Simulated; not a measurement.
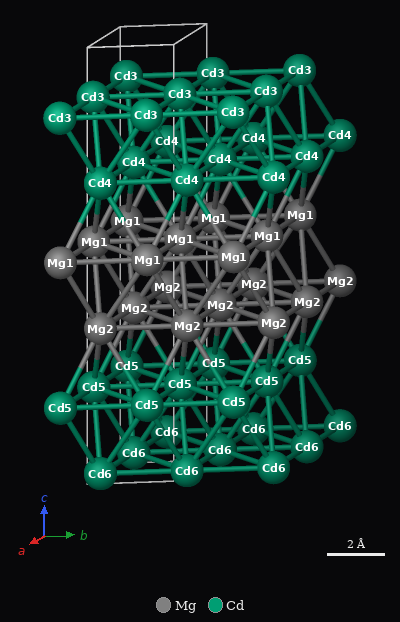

The structure as given in the input (ball-and-stick view of the cell of the calculation, repeated 3 × 3 × 1, seen slightly off an axis; atoms are numbered from 1 in the order of the input). An atom can appear more than once, as a periodic image.

## MgCd$_{2}$: single-point calculation

The run: single-point calculation of MgCd$_{2}$ (P1, 6 atoms in the cell). Method and program: DFT PBEsol, scalar-relativistic, plane waves, PAW, no spin polarisation.

The structure derives from a Materials Project entry. Figures and captions count atoms from 1; the log counts them from 0 in places.

Input
```yaml
crystal:
  lattice:
    - [3.116316154, 0.0, 0.0]
    - [-1.558158077, 2.6988089556, 0.0]
    - [0.0, 0.0, 16.126172]
  atoms:
    - { symbol: Mg, position: [0.66666667, 0.33333333, 0.58447] }
    - { symbol: Mg, position: [0.33333333, 0.66666667, 0.41553] }
    - { symbol: Cd, position: [0.6515458364, 0.3205991958, 0.914989367] }
    - { symbol: Cd, position: [0.33333333, 0.66666667, 0.748552] }
    - { symbol: Cd, position: [0.66666667, 0.33333333, 0.251448] }
    - { symbol: Cd, position: [0.33333333, 0.66666667, 0.083524] }
basis:
  ecutwfc: 420
  fft_grid_basis: typed
kpoints:
  mp_grid: { grid: [12, 12, 2] }
hamiltonian:
  xc: pbesol
  pseudopotentials: { kind: paw }
scf:
  occupations: { method: gaussian, width: 0.05 }
output:
  forces: true
  stress: true
  eigenvalues: true
  bader: true
  write_density: true
  volumetric_format: npy
```

Machine: 2 threads of Arm Neoverse N1, 98 GiB of memory available, shared host.

Command:
```bash
dft run input.yaml --threads 2 --pin off --max-ram 4096MiB --backend cpu --events-out ev --progress --plain --runs-dir out
```

Output
```
Engine: dft, aarch64-unknown-linux-gnu
Pseudopotentials: kind: paw
Pseudopotential: Mg, paw, valence charge 10, recommended cutoff 420 eV (normal), Mg.paw
Pseudopotential: Cd, paw, valence charge 20, recommended cutoff 420 eV (normal), Cd.paw
Functional definition: PBEsol
  exchange = pbesol_x
  correlation = pbesol_c
Crystal: 6 atoms, lattice volume = 135.627 Å³
Basis set: ecut = 420 eV, 2633 PW (Γ), exchange–correlation on 48×48×216 points (8 copies of the dense FFT grid, shifted against one another)
Bands: 60, of which v1, the nominal top of the filled ones, is band 50 counted from 1 (49 counted from 0)
Symmetry: 1 space group operations
Space group: P1 (ITA 1), of the structure as read, at distance tolerance 5.1e-5 Å
k-points: 148 of 288 (time reversal used)
Non-local potential: Mg, projectors of the file, l = 0: 3, l = 1: 2, l = 2: 1
Non-local potential: Cd, projectors of the file, l = 0: 3, l = 1: 2, l = 2: 2, l = 3: 1
PAW form: soft (Blöchl's): semilocal exchange-correlation on the pseudo side does not see the compensation charge
PAW frozen core: Mg, regenerated for the run's functional, and the local potential with it (the file was generated under x = pbe(κ = 0.804, μ = 0.2195149727645171), c = pbe(β = 0.06672455060314922))
PAW frozen core: Cd, regenerated for the run's functional, and the local potential with it (the file was generated under x = pbe(κ = 0.804, μ = 0.2195149727645171), c = pbe(β = 0.06672455060314922))
PAW one-centre angular grid: Mg, 110 points (default); XC on 64 Gauss nodes
PAW one-centre angular grid: Cd, 590 points (default); XC on 64 Gauss nodes
Initial density: superposition of atomic densities (neutral atoms: chi_scale 0, normalization atom), corrected by the library's trained network
Initial wavefunctions: pseudopotential atomic-orbital guess
Functional: x = pbesol(κ = 0.804, μ = 0.12345679012345678), c = pbesol(β = 0.046)
SCF iter   1: F=—  HF=-36560.280221 eV  |F-HF|=—  |Δ(HF+E_count)|=         —  Δρ=4.94e-3  dr2=3.97e-2  ethr=1.77e-3  ⟨swp⟩=6.7  Hψ=30997  notcnv=0  defer=111
preconditioner: auto → Kerker (q_TF=auto, 2.593 Å⁻¹)  [metal: Δε(μ)=0.045 eV  Ē_g=11.528 eV  σ=0.050 eV  W_gap=0.47  n_scr=42 (ndim 8)  ℏωp=23.0 eV  f_vac=0.000  D(μ)=3.72/eV (n_scr^D=10)]
SCF iter   2: F=—  HF=-36560.271710 eV  |F-HF|=—  |Δ(HF+E_count)|=   8.51e-3  Δρ=1.50e-3  dr2=7.97e-3  ethr=3.97e-5  ⟨swp⟩=2.0  Hψ=14111  notcnv=0  defer=374
preconditioner: auto → Resta (q_TF=auto, 2.593 Å⁻¹)  ε∞=4.9  [insulator: Δε(μ)=0.049 eV  Ē_g=11.575 eV  σ=0.050 eV  W_gap=0.51  n_scr=42 (ndim 8)  ℏωp=23.0 eV  f_vac=0.000  D(μ)=3.85/eV (n_scr^D=10)  ε∞_Penn≈4.9]
SCF iter   3: F=—  HF=-36560.270548 eV  |F-HF|=—  |Δ(HF+E_count)|=   1.16e-3  Δρ=5.55e-4  dr2=5.88e-3  ethr=7.97e-6  ⟨swp⟩=2.1  Hψ=11950  notcnv=0  defer=236
automatic band count: iteration 3 solves 59 bands in place of 60: the levels show a gap, and the empty bands left out lie too high to hold charge; the band table lists the bands solved (type scf.n_extra_bands for more)
SCF iter   4: F=—  HF=-36560.270376 eV  |F-HF|=—  |Δ(HF+E_count)|=   1.72e-4  Δρ=3.23e-4  dr2=2.02e-3  ethr=5.88e-6  ⟨swp⟩=3.1  Hψ=14639  notcnv=0  defer=440
automatic band count: iteration 4 solves 60 bands in place of 59: the levels no longer show a gap clear of their residuals, so the SCF keeps every band
SCF iter   5: F=—  HF=-36560.270302 eV  |F-HF|=—  |Δ(HF+E_count)|=   7.42e-5  Δρ=1.84e-4  dr2=4.83e-4  ethr=2.02e-6  ⟨swp⟩=1.0  Hψ=10212  notcnv=0  defer=438
SCF iter   6: F=—  HF=-36560.270290 eV  |F-HF|=—  |Δ(HF+E_count)|=   1.18e-5  Δρ=6.81e-5  dr2=9.92e-5  ethr=4.83e-7  ⟨swp⟩=1.1  Hψ=8296  notcnv=0  defer=438
SCF iter   7: F=—  HF=-36560.270313 eV  |F-HF|=—  |Δ(HF+E_count)|=   2.28e-5  Δρ=2.49e-5  dr2=4.10e-6  ethr=9.92e-8  ⟨swp⟩=1.1  Hψ=8296  notcnv=0  defer=438
SCF iter   8: F=—  HF=-36560.270313 eV  |F-HF|=—  |Δ(HF+E_count)|=   1.57e-7  Δρ=8.99e-6  dr2=1.71e-7  ethr=4.10e-9  ⟨swp⟩=1.1  Hψ=8296  notcnv=0  defer=438
SCF iter   9: F=-36560.270313 eV  HF=-36560.270313 eV  |F-HF|=1.03e-9  |Δ(HF+E_count)|=   1.56e-9  Δρ=2.74e-6  dr2=9.96e-9  ethr=1.00e-10  ⟨swp⟩=10.3  Hψ=37644  notcnv=0
SCF 1 converged in 9 iterations: F = -36560.270313 eV  dr2 = 9.96e-9
  greatest PAW one-centre occupation: 1.000 electrons in one spin orbital (limit 2), on the Cd atom at site 3 (counted from 0), in its partial waves of l = 0
SCF converged after 9 iterations
Free energy (F): -36560.270313 eV
Harris-Foulkes:  -36560.270313 eV  (|F-HF|=1.03e-9)
Internal energy: -36560.265278 eV  (E = F + TS)
E sigma→0 (E₀):  -36560.267795 eV
Entropy (-TS):   -0.005035 eV (-0.839 meV/atom)
Fermi energy:    11.068486 eV
--- Per-component energies (eV) ---
  E_band       = -2459.443407
  E_kinetic    = 2167.303497
  E_local      = -20722.411978  (includes V_loc(G=0)·N_el)
  E_nonlocal   = 333.713923
  E_hartree    = 9462.719453
  E_xc         = -758.313208
  E_vxc        = -957.379970  (∫ρ·V_xc dr)
  E_paw        = -16613.662730  (= ΣΔE_a)
  E_vpaw       = -2206.113961  (= ΣTr[D̂ρ^β])
  E_aug_tail   = 0.000042  (compensation charges beyond the density's cutoff)
  E_ewald      = -10431.099842
  E_core_change = 1.485563  (= ΣΔE_core)
  E_smearing   = -0.005035  (= −TS)
  E_closure    = 0.000000  (closes the sum)
  Σ components = -36560.270313   (vs F -36560.270313, Δ=0.00e0)
--- Forces (eV/Å), atoms counted from 1 ---
  atom   1  Mg    -0.00050438    -0.00062044     0.07198645
  atom   2  Mg     0.00004373     0.00001288    -0.06632138
  atom   3  Cd     0.00603721     0.00842160     0.00847904
  atom   4  Cd    -0.00271187    -0.00387689    -0.01231552
  atom   5  Cd    -0.00056261    -0.00066954    -0.01066931
  atom   6  Cd    -0.00230173    -0.00326720     0.00885972
  max |Σ_I F_I| component: 1.90e-5 eV/Å
--- Stress (GPa, compression-positive) ---
       -2.305070       0.026574      -0.000548
        0.026574      -2.366573       0.000209
       -0.000548       0.000209      -3.724450
  P = ⅓ Tr σ = -2.7987 GPa (-27.987 kbar)
--- Band table (eV; the first three rows and the last of 148) ---
  k-point 0: bands = ["-91.8026", "-91.7953", "-91.7787", "-91.7725", "-64.7081", "-64.7070", "-52.8855", "-52.8729", "-52.8685", "-52.8680", "-52.8611", "-52.8607", "-52.8567", "-52.8507", "-52.8418", "-52.8416", "-52.8355", "-52.8354", "-31.6626", "-31.6496", "-31.6301", "-31.6300", "-31.6285", "-31.6284", "1.5498", "1.6470", "1.7649", "1.8388", "2.0133", "2.0153", "2.0308", "2.0324", "2.0698", "2.0716", "2.0870", "2.0891", "2.3937", "2.4143", "2.5052", "2.5101", "2.6118", "2.6130", "2.6521", "2.6648", "2.6817", "3.3112", "4.0013", "5.6775", "5.7047", "8.6791", "9.0798", "13.0146", "13.4055", "18.1133", "18.7338", "22.9854", "22.9867", "23.1053", "23.1129", "23.5715"]
  k-point 1: bands = ["-91.8026", "-91.7953", "-91.7787", "-91.7725", "-64.7081", "-64.7070", "-52.8855", "-52.8729", "-52.8685", "-52.8680", "-52.8611", "-52.8607", "-52.8567", "-52.8507", "-52.8418", "-52.8416", "-52.8355", "-52.8354", "-31.6626", "-31.6496", "-31.6301", "-31.6300", "-31.6285", "-31.6284", "1.5498", "1.6472", "1.7645", "1.8392", "2.0133", "2.0153", "2.0308", "2.0324", "2.0698", "2.0716", "2.0870", "2.0891", "2.3937", "2.4143", "2.5052", "2.5101", "2.6119", "2.6130", "2.6648", "2.6709", "2.6817", "3.2094", "4.3728", "4.7700", "7.0211", "7.2239", "10.7904", "11.0446", "15.7132", "15.7327", "20.7212", "21.9276", "22.9759", "22.9804", "23.1227", "23.1246"]
  k-point 2: bands = ["-91.8025", "-91.7951", "-91.7786", "-91.7723", "-64.7079", "-64.7069", "-52.8851", "-52.8729", "-52.8698", "-52.8690", "-52.8627", "-52.8615", "-52.8565", "-52.8506", "-52.8436", "-52.8423", "-52.8374", "-52.8359", "-31.6622", "-31.6496", "-31.6321", "-31.6306", "-31.6305", "-31.6290", "1.6006", "1.6963", "1.8105", "1.8689", "1.9986", "2.0120", "2.0533", "2.0626", "2.0741", "2.0774", "2.1173", "2.1340", "2.3489", "2.3955", "2.4377", "2.4993", "2.5389", "2.6054", "2.6108", "2.6705", "2.8168", "3.4775", "4.1677", "5.8346", "5.8771", "8.8823", "9.1950", "13.1698", "13.5351", "18.2443", "18.8473", "20.8001", "21.6199", "21.8994", "21.9662", "22.7731"]
  k-point 147: bands = ["-91.8006", "-91.7933", "-91.7768", "-91.7705", "-64.7050", "-64.7046", "-52.8975", "-52.8905", "-52.8794", "-52.8761", "-52.8717", "-52.8694", "-52.8685", "-52.8633", "-52.8549", "-52.8493", "-52.8488", "-52.8430", "-31.6629", "-31.6618", "-31.6528", "-31.6492", "-31.6385", "-31.6359", "1.4190", "1.5065", "1.5560", "1.5917", "1.6584", "1.7088", "1.8328", "2.0276", "2.1571", "2.3083", "2.3696", "2.5081", "2.5231", "2.6573", "2.6876", "2.6968", "2.8284", "2.8478", "2.8699", "2.8757", "8.7029", "8.8804", "8.9290", "9.0205", "9.6653", "9.6720", "10.6694", "10.7318", "12.3307", "12.3687", "12.7550", "12.9791", "15.8407", "16.0039", "16.2842", "17.1514"]
--- Bader charges: 6 sites ---
  site symbol  charge [e]  shift [e]
     0     Mg      0.3298     0.0000
     1     Mg      0.3289     0.0000
     2     Cd     -0.0081     0.0000
     3     Cd     -0.3223     0.0000
     4     Cd     -0.3202     0.0000
     5     Cd     -0.0081     0.0000
  estimated error of the sums over rays = 1.7e-4 e
```

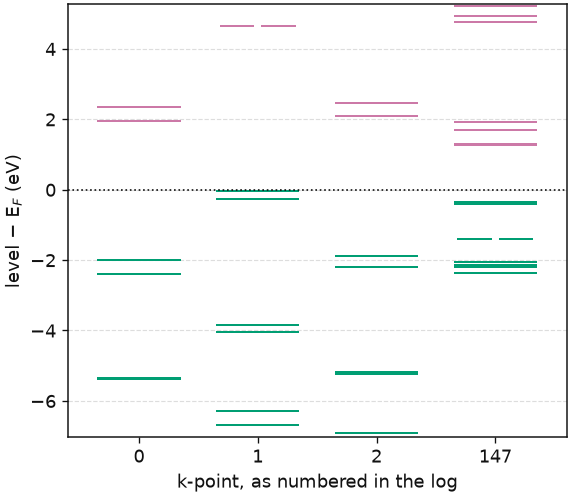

Kohn–Sham levels near the Fermi level (dotted) at the few k-points that the log prints; levels within 0.02 eV of each other stand side by side. The system is metallic on the full mesh.

Key numbers

```csv
quantity,value
outcome,converged
space group (tolerance 0.01 Å),P1 (1)
electrons treated,100
free energy,−36560.2703 eV
Fermi energy,11.068 eV
gap on the k-point mesh,none (metallic)
pressure,−2.80 GPa
largest force (length of the vector),0.072 eV/Å
wall time,1.8 min (CPU time 3.5 min)
peak memory,0.93 GiB
```
